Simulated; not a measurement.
## Geometry relaxation, with input and output: MoSi2 (part 1 of 2)

MoSi2 (P1, 3 atoms in the cell), computed with DFT PBEsol, scalar-relativistic, plane waves, PAW, no spin polarisation.

The structure derives from an entry of the Crystallography Open Database. It belongs to a series of runs on one base structure; here: all Mo atoms moved 0.5 A in one direction; relaxed back. Figures and captions count atoms from 1; the log counts them from 0 in places.

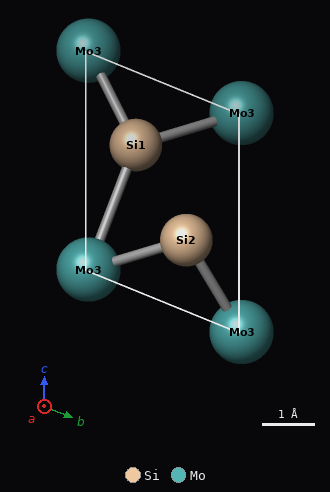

The starting structure (ball-and-stick view of the cell of the calculation, set on other vectors, along the a axis; atoms are numbered from 1 in the order of the input). An atom can appear more than once, as a periodic image.

### Input file
```yaml
crystal:
  lattice:
    - [-1.5950350845, 1.5950350845, 3.9106920072]
    - [1.5950350845, -1.5950350845, 3.9106920072]
    - [1.5950350845, 1.5950350845, -3.9106920072]
  atoms:
    - { symbol: Si, position: [0.3844469976, 0.3265878172, 0.0453138449] }
    - { symbol: Si, position: [0.7143276678, 0.6564684874, 0.0453138449] }
    - { symbol: Mo, position: [-0.0987746654, 0.0169436953, -0.0906276899] }
basis:
  ecutwfc: 420
kpoints:
  mp_grid: { grid: [14, 14, 14] }
hamiltonian:
  xc: pbesol
scf:
  occupations: { method: gaussian, width: 0.15 }
output:
  forces: true
  stress: true
  eigenvalues: true
relax:
  adjacent_minimum: "off"
  f_tol: 0.01
  max_steps: 80
  cell: { stress_tol: 0.1 }
```

Command:
```bash
dft run input.yaml --threads 2 --pin off --max-ram 5120MiB --backend cpu --events-out ev --progress --plain --runs-dir out
```

### The program's output
```
basis.fft_grid_basis auto: the FFT boxes are laid along the combinations [[1, 0, 1], [0, 1, 1], [0, 0, 1]] of the cell's own vectors, 3.190, 3.190 and 4.515 Å long. The dense box has 24×24×32 points. Along the cell's own vectors, as sized, it would have 32×32×32, 1.78 times as many. basis.fft_grid_basis: typed keeps the cell's own vectors: state it where this run's energies or levels are differenced outside the engine with another run's, or held beside a run that keeps those vectors.
Engine: dft, x86_64-unknown-linux-gnu
Pseudopotentials: kind: paw
Pseudopotential: Si, paw, valence charge 4, recommended cutoff 420 eV (normal), Si.paw
Pseudopotential: Mo, paw, valence charge 14, recommended cutoff 420 eV (normal), Mo.paw
Functional definition: PBEsol
  exchange = pbesol_x
  correlation = pbesol_c
Crystal: 3 atoms, lattice volume = 39.797 Å³
Basis set: ecut = 420 eV, 769 PW (Γ), FFT grids on a1+a3, a2+a3, a3, exchange–correlation on 48×48×64 points (8 copies of the dense FFT grid, shifted against one another)
Bands: 15, of which v1, the nominal top of the filled ones, is band 11 counted from 1 (10 counted from 0)
Symmetry: 1 space group operations
Space group: P1 (ITA 1), of the structure as read, at distance tolerance 3.4e-5 Å
k-points: 1376 of 2744 (time reversal used)
Non-local potential: Si, projectors of the file, l = 0: 2, l = 1: 2, l = 2: 2
Non-local potential: Mo, projectors of the file, l = 0: 3, l = 1: 2, l = 2: 2, l = 3: 1
PAW form: soft (Blöchl's): semilocal exchange-correlation on the pseudo side does not see the compensation charge
PAW frozen core: Si, regenerated for the run's functional, and the local potential with it (the file was generated under x = pbe(κ = 0.804, μ = 0.2195149727645171), c = pbe(β = 0.06672455060314922))
PAW frozen core: Mo, regenerated for the run's functional, and the local potential with it (the file was generated under x = pbe(κ = 0.804, μ = 0.2195149727645171), c = pbe(β = 0.06672455060314922))
PAW one-centre angular grid: Si, 110 points (default); XC on 64 Gauss nodes
PAW one-centre angular grid: Mo, 590 points (default); XC on 64 Gauss nodes
Initial density: superposition of atomic densities (neutral atoms: chi_scale 0, normalization atom), corrected by the library's trained network
Initial wavefunctions: pseudopotential atomic-orbital guess
Functional: x = pbesol(κ = 0.804, μ = 0.12345679012345678), c = pbesol(β = 0.046)
SCF iter   1: F=—  HF=-6140.968279 eV  |F-HF|=—  |Δ(HF+E_count)|=         —  Δρ=5.61e-3  dr2=6.49e-3  ethr=1.77e-3  ⟨swp⟩=5.0  Hψ=116060  notcnv=0
preconditioner: auto → Kerker (q_TF=auto, 2.472 Å⁻¹)  [metal: Δε(μ)=0.016 eV  Ē_g=7.772 eV  σ=0.150 eV  W_gap=0.06  n_scr=10 (ndim 8)  ℏωp=22.0 eV  f_vac=0.000  D(μ)=0.13/eV (n_scr^D=0)]
SCF iter   2: F=—  HF=-6140.967777 eV  |F-HF|=—  |Δ(HF+E_count)|=   5.02e-4  Δρ=3.16e-3  dr2=1.92e-3  ethr=2.95e-5  ⟨swp⟩=1.3  Hψ=32116  notcnv=0
SCF iter   3: F=—  HF=-6140.967502 eV  |F-HF|=—  |Δ(HF+E_count)|=   2.76e-4  Δρ=4.81e-4  dr2=1.28e-4  ethr=8.71e-6  ⟨swp⟩=2.0  Hψ=34353  notcnv=0
SCF iter   4: F=—  HF=-6140.967476 eV  |F-HF|=—  |Δ(HF+E_count)|=   2.59e-5  Δρ=1.33e-4  dr2=4.78e-6  ethr=5.82e-7  ⟨swp⟩=2.3  Hψ=27487  notcnv=0
SCF iter   5: F=—  HF=-6140.967476 eV  |F-HF|=—  |Δ(HF+E_count)|=   4.06e-8  Δρ=2.07e-5  dr2=1.19e-7  ethr=2.17e-8  ⟨swp⟩=2.7  Hψ=35489  notcnv=0
SCF iter   6: F=-6140.967476 eV  HF=-6140.967476 eV  |F-HF|=2.53e-9  |Δ(HF+E_count)|=   2.10e-8  Δρ=3.40e-6  dr2=5.19e-9  ethr=4.55e-10  ⟨swp⟩=4.1  Hψ=66971  notcnv=0
SCF 1 converged in 6 iterations: F = -6140.967476 eV  dr2 = 5.19e-9
  greatest PAW one-centre occupation: 0.999 electrons in one spin orbital (limit 2), on the Mo atom at site 2 (counted from 0), in its partial waves of l = 0
relax step   1: F+E_penalty+E_count = -6140.96747559 eV  Δ(F+E_penalty+E_count) = +0.000e0 eV  max|allowed force component| = 5.136e0 eV/Å  Δτ_max = 0.0000 Å  P = +17.217 GPa  Ω = 39.797 Å³  (6 SCF iters, dr2 threshold 1.00e-7 eV, accepted)
Crystal: 3 atoms, lattice volume = 39.495 Å³
Basis set: ecut = 420 eV, 777 PW (Γ), FFT grids on a1+a3, a2+a3, a3, exchange–correlation on 48×48×64 points (8 copies of the dense FFT grid, shifted against one another)
Initial density: handed on by an earlier stage of this run
Initial wavefunctions: those handed on with the density
iter 1 solved again at ethr=1.06e-3 eV; its pass at ethr=3.10e-3 eV (dr2=2.32e-1 eV) is discarded
SCF iter   1: F=—  HF=-6142.089981 eV  |F-HF|=—  |Δ(HF+E_count)|=         —  Δρ=2.70e-2  dr2=2.32e-1  ethr=1.06e-3  ⟨swp⟩=1.0  Hψ=134759  notcnv=0
preconditioner: auto → Kerker (q_TF=auto, 2.475 Å⁻¹)  [metal: Δε(μ)=0.006 eV  Ē_g=7.865 eV  σ=0.150 eV  W_gap=0.02  n_scr=10 (ndim 8)  ℏωp=22.1 eV  f_vac=0.000  D(μ)=0.27/eV (n_scr^D=0)]
SCF iter   2: F=—  HF=-6142.051148 eV  |F-HF|=—  |Δ(HF+E_count)|=   3.88e-2  Δρ=1.49e-2  dr2=5.58e-2  ethr=1.06e-3  ⟨swp⟩=1.1  Hψ=21260  notcnv=0
SCF iter   3: F=—  HF=-6142.037845 eV  |F-HF|=—  |Δ(HF+E_count)|=   1.33e-2  Δρ=3.68e-3  dr2=5.33e-3  ethr=2.53e-4  ⟨swp⟩=2.0  Hψ=30071  notcnv=0
SCF iter   4: F=—  HF=-6142.036459 eV  |F-HF|=—  |Δ(HF+E_count)|=   1.39e-3  Δρ=5.07e-4  dr2=5.27e-5  ethr=2.42e-5  ⟨swp⟩=2.6  Hψ=29691  notcnv=0
SCF iter   5: F=—  HF=-6142.036451 eV  |F-HF|=—  |Δ(HF+E_count)|=   8.49e-6  Δρ=7.42e-5  dr2=1.72e-6  ethr=2.40e-7  ⟨swp⟩=2.4  Hψ=33510  notcnv=0
SCF iter   6: F=-6142.036450 eV  HF=-6142.036450 eV  |F-HF|=3.42e-8  |Δ(HF+E_count)|=   3.85e-7  Δρ=1.12e-5  dr2=5.28e-8  ethr=1.36e-9  ⟨swp⟩=5.9  Hψ=100371  notcnv=0
SCF 2 converged in 6 iterations: F = -6142.036450 eV  dr2 = 5.28e-8
relax step   2: F+E_penalty+E_count = -6142.03645019 eV  Δ(F+E_penalty+E_count) = -1.069e0 eV  max|allowed force component| = 2.111e0 eV/Å  Δτ_max = 0.1971 Å  P = +4.790 GPa  Ω = 39.495 Å³  energy of the carried Pulay correction = +7.454e-5 eV  (6 SCF iters, dr2 threshold 3.00e-7 eV, accepted)
Crystal: 3 atoms, lattice volume = 38.877 Å³
iter 1 solved again at ethr=7.44e-4 eV; its pass at ethr=3.10e-3 eV (dr2=1.64e-1 eV) is discarded
SCF iter   1: F=—  HF=-6142.188479 eV  |F-HF|=—  |Δ(HF+E_count)|=         —  Δρ=2.46e-2  dr2=1.64e-1  ethr=7.44e-4  ⟨swp⟩=1.0  Hψ=146918  notcnv=0
preconditioner: auto → Kerker (q_TF=auto, 2.481 Å⁻¹)  [metal: Δε(μ)=0.036 eV  Ē_g=7.960 eV  σ=0.150 eV  W_gap=0.13  n_scr=10 (ndim 8)  ℏωp=22.3 eV  f_vac=0.000  D(μ)=0.26/eV (n_scr^D=0)]
SCF iter   2: F=—  HF=-6142.158516 eV  |F-HF|=—  |Δ(HF+E_count)|=   3.00e-2  Δρ=1.45e-2  dr2=6.13e-2  ethr=7.44e-4  ⟨swp⟩=1.0  Hψ=20640  notcnv=0
SCF iter   3: F=—  HF=-6142.139995 eV  |F-HF|=—  |Δ(HF+E_count)|=   1.85e-2  Δρ=1.28e-3  dr2=6.55e-4  ethr=2.79e-4  ⟨swp⟩=2.2  Hψ=28552  notcnv=0
SCF iter   4: F=—  HF=-6142.139872 eV  |F-HF|=—  |Δ(HF+E_count)|=   1.24e-4  Δρ=4.92e-4  dr2=5.99e-5  ethr=2.98e-6  ⟨swp⟩=2.5  Hψ=32353  notcnv=0
SCF iter   5: F=—  HF=-6142.139861 eV  |F-HF|=—  |Δ(HF+E_count)|=   1.02e-5  Δρ=1.12e-4  dr2=3.59e-6  ethr=2.72e-7  ⟨swp⟩=2.2  Hψ=31886  notcnv=0
SCF iter   6: F=-6142.139860 eV  HF=-6142.139860 eV  |F-HF|=3.58e-8  |Δ(HF+E_count)|=   9.87e-7  Δρ=1.33e-5  dr2=7.42e-8  ethr=1.36e-9  ⟨swp⟩=5.4  Hψ=98340  notcnv=0
SCF 3 converged in 6 iterations: F = -6142.139860 eV  dr2 = 7.42e-8
relax step   3: F+E_penalty+E_count = -6142.13986046 eV  Δ(F+E_penalty+E_count) = -1.034e-1 eV  max|allowed force component| = 7.702e-1 eV/Å  Δτ_max = 0.1773 Å  P = +6.438 GPa  Ω = 38.877 Å³  energy of the carried Pulay correction = +2.288e-4 eV  (6 SCF iters, dr2 threshold 3.00e-7 eV, accepted)
Crystal: 3 atoms, lattice volume = 39.874 Å³
iter 1 solved again at ethr=1.07e-4 eV; its pass at ethr=3.10e-3 eV (dr2=2.35e-2 eV) is discarded
SCF iter   1: F=—  HF=-6142.274585 eV  |F-HF|=—  |Δ(HF+E_count)|=         —  Δρ=8.62e-3  dr2=2.42e-2  ethr=1.07e-4  ⟨swp⟩=1.0  Hψ=133373  notcnv=0
preconditioner: auto → Kerker (q_TF=auto, 2.471 Å⁻¹)  [metal: Δε(μ)=0.079 eV  Ē_g=7.784 eV  σ=0.150 eV  W_gap=0.29  n_scr=10 (ndim 8)  ℏωp=22.0 eV  f_vac=0.000  D(μ)=0.27/eV (n_scr^D=0)]
SCF iter   2: F=—  HF=-6142.269449 eV  |F-HF|=—  |Δ(HF+E_count)|=   5.14e-3  Δρ=4.99e-3  dr2=9.09e-3  ethr=1.07e-4  ⟨swp⟩=1.0  Hψ=20640  notcnv=0
SCF iter   3: F=—  HF=-6142.266341 eV  |F-HF|=—  |Δ(HF+E_count)|=   3.11e-3  Δρ=5.33e-4  dr2=1.09e-4  ethr=4.13e-5  ⟨swp⟩=2.2  Hψ=30198  notcnv=0
SCF iter   4: F=—  HF=-6142.266318 eV  |F-HF|=—  |Δ(HF+E_count)|=   2.30e-5  Δρ=2.01e-4  dr2=1.71e-5  ethr=4.94e-7  ⟨swp⟩=2.4  Hψ=32885  notcnv=0
SCF iter   5: F=—  HF=-6142.266314 eV  |F-HF|=—  |Δ(HF+E_count)|=   3.84e-6  Δρ=4.02e-5  dr2=7.72e-7  ethr=7.79e-8  ⟨swp⟩=2.7  Hψ=32133  notcnv=0
SCF iter   6: F=-6142.266314 eV  HF=-6142.266314 eV  |F-HF|=7.77e-9  |Δ(HF+E_count)|=   2.22e-7  Δρ=8.14e-6  dr2=1.99e-8  ethr=1.36e-9  ⟨swp⟩=5.1  Hψ=91267  notcnv=0
SCF 4 converged in 6 iterations: F = -6142.266314 eV  dr2 = 1.99e-8
relax step   4: F+E_penalty+E_count = -6142.26631377 eV  Δ(F+E_penalty+E_count) = -1.265e-1 eV  max|allowed force component| = 2.853e-2 eV/Å  Δτ_max = 0.0433 Å  P = -0.483 GPa  Ω = 39.874 Å³  energy of the carried Pulay correction = -1.891e-5 eV  (6 SCF iters, dr2 threshold 3.00e-7 eV, accepted)
Crystal: 3 atoms, lattice volume = 39.806 Å³
iter 1 solved again at ethr=9.94e-7 eV; its pass at ethr=3.10e-3 eV (dr2=2.19e-4 eV) is discarded
SCF iter   1: F=—  HF=-6142.267771 eV  |F-HF|=—  |Δ(HF+E_count)|=         —  Δρ=7.54e-4  dr2=3.04e-4  ethr=9.94e-7  ⟨swp⟩=2.2  Hψ=125185  notcnv=0
preconditioner: auto → Kerker (q_TF=auto, 2.472 Å⁻¹)  [metal: Δε(μ)=0.116 eV  Ē_g=7.799 eV  σ=0.150 eV  W_gap=0.41  n_scr=10 (ndim 8)  ℏωp=22.0 eV  f_vac=0.000  D(μ)=0.27/eV (n_scr^D=0)]
SCF iter   2: F=—  HF=-6142.267704 eV  |F-HF|=—  |Δ(HF+E_count)|=   6.65e-5  Δρ=4.05e-4  dr2=8.45e-5  ethr=9.94e-7  ⟨swp⟩=2.1  Hψ=26893  notcnv=0
SCF iter   3: F=—  HF=-6142.267673 eV  |F-HF|=—  |Δ(HF+E_count)|=   3.18e-5  Δρ=1.15e-4  dr2=1.06e-5  ethr=3.84e-7  ⟨swp⟩=2.7  Hψ=34603  notcnv=0
SCF iter   4: F=-6142.267670 eV  HF=-6142.267670 eV  |F-HF|=9.80e-8  |Δ(HF+E_count)|=   2.76e-6  Δρ=2.52e-5  dr2=1.95e-7  ethr=1.36e-9  ⟨swp⟩=3.8  Hψ=88953  notcnv=0
SCF 5 converged in 4 iterations: F = -6142.267670 eV  dr2 = 1.95e-7
relax step   5: F+E_penalty+E_count = -6142.26766970 eV  Δ(F+E_penalty+E_count) = -1.356e-3 eV  max|allowed force component| = 2.618e-3 eV/Å  Δτ_max = 0.0029 Å  P = -0.028 GPa  Ω = 39.806 Å³  energy of the carried Pulay correction = -2.232e-6 eV  (4 SCF iters, dr2 threshold 3.00e-7 eV, accepted)
Crystal: 3 atoms, lattice volume = 39.803 Å³
iter 1 solved again at ethr=7.00e-9 eV; its pass at ethr=3.10e-3 eV (dr2=1.54e-6 eV) is discarded
SCF iter   1: F=—  HF=-6142.267692 eV  |F-HF|=—  |Δ(HF+E_count)|=         —  Δρ=8.24e-5  dr2=2.82e-6  ethr=7.00e-9  ⟨swp⟩=2.3  Hψ=123583  notcnv=0
preconditioner: auto → Kerker (q_TF=auto, 2.472 Å⁻¹)  [metal: Δε(μ)=0.123 eV  Ē_g=7.798 eV  σ=0.150 eV  W_gap=0.44  n_scr=10 (ndim 8)  ℏωp=22.0 eV  f_vac=0.000  D(μ)=0.27/eV (n_scr^D=0)]
SCF iter   2: F=—  HF=-6142.267689 eV  |F-HF|=—  |Δ(HF+E_count)|=   3.07e-6  Δρ=4.24e-5  dr2=7.91e-7  ethr=7.00e-9  ⟨swp⟩=2.5  Hψ=32647  notcnv=0
SCF iter   3: F=—  HF=-6142.267689 eV  |F-HF|=—  |Δ(HF+E_count)|=   2.78e-7  Δρ=8.87e-6  dr2=6.60e-8  ethr=3.60e-9  ⟨swp⟩=2.8  Hψ=35318  notcnv=0
SCF iter   4: F=-6142.267688 eV  HF=-6142.267688 eV  |F-HF|=1.18e-9  |Δ(HF+E_count)|=   1.63e-8  Δρ=2.42e-6  dr2=2.00e-9  ethr=2.88e-10  ⟨swp⟩=4.0  Hψ=65363  notcnv=0
SCF 6 converged in 4 iterations: F = -6142.267688 eV  dr2 = 2.00e-9
relax step   6: F+E_penalty+E_count = -6142.26768848 eV  Δ(F+E_penalty+E_count) = -1.878e-5 eV  max|allowed force component| = 2.356e-3 eV/Å  Δτ_max = 0.0001 Å  P = -0.019 GPa  Ω = 39.803 Å³  energy of the carried Pulay correction = -1.305e-6 eV  (4 SCF iters, dr2 threshold 6.33e-8 eV, accepted)
Initial wavefunctions: pseudopotential atomic-orbital guess (no wavefunctions were taken with the density)
iter 1 solved again at ethr=2.82e-8 eV; its pass at ethr=3.10e-3 eV (dr2=6.20e-6 eV) is discarded
SCF iter   1: F=—  HF=-6142.267693 eV  |F-HF|=—  |Δ(HF+E_count)|=         —  Δρ=2.36e-6  dr2=1.95e-9  ethr=2.82e-8  ⟨swp⟩=3.1  Hψ=178707  notcnv=0
SCF iter   2: F=—  HF=-6142.267690 eV  |F-HF|=—  |Δ(HF+E_count)|=   2.51e-6  Δρ=1.39e-6  dr2=7.90e-10  ethr=8.88e-12  ⟨swp⟩=2.2  Hψ=33607  notcnv=0
SCF iter   3: F=-6142.267690 eV  HF=-6142.267690 eV  |F-HF|=1.64e-11  |Δ(HF+E_count)|=  2.47e-10  Δρ=2.90e-7  dr2=3.13e-11  ethr=1.00e-12  ⟨swp⟩=3.0  Hψ=78645  notcnv=0
SCF 7 converged in 3 iterations: F = -6142.267690 eV  dr2 = 3.13e-11
relax step   7: F+E_penalty+E_count = -6142.26769018 eV  Δ(F+E_penalty+E_count) = -1.693e-6 eV  max|allowed force component| = 2.372e-3 eV/Å  Δτ_max = 0.0000 Å  P = -0.024 GPa  Ω = 39.803 Å³  stress off target by 3.04e-2 GPa  SCF on the basis re-selected at this cell (its energy is not comparable with the rows above)  (3 SCF iters)
```

Timing: the PBEsol cell relaxation behind this (3 atoms in its input) needed 3.4 min (wall time) on 2 threads of Intel Xeon Platinum 8488C (Sapphire Rapids), with a peak memory of 1.3 GiB. The host was shared, so the time is rough. The program was a development build.
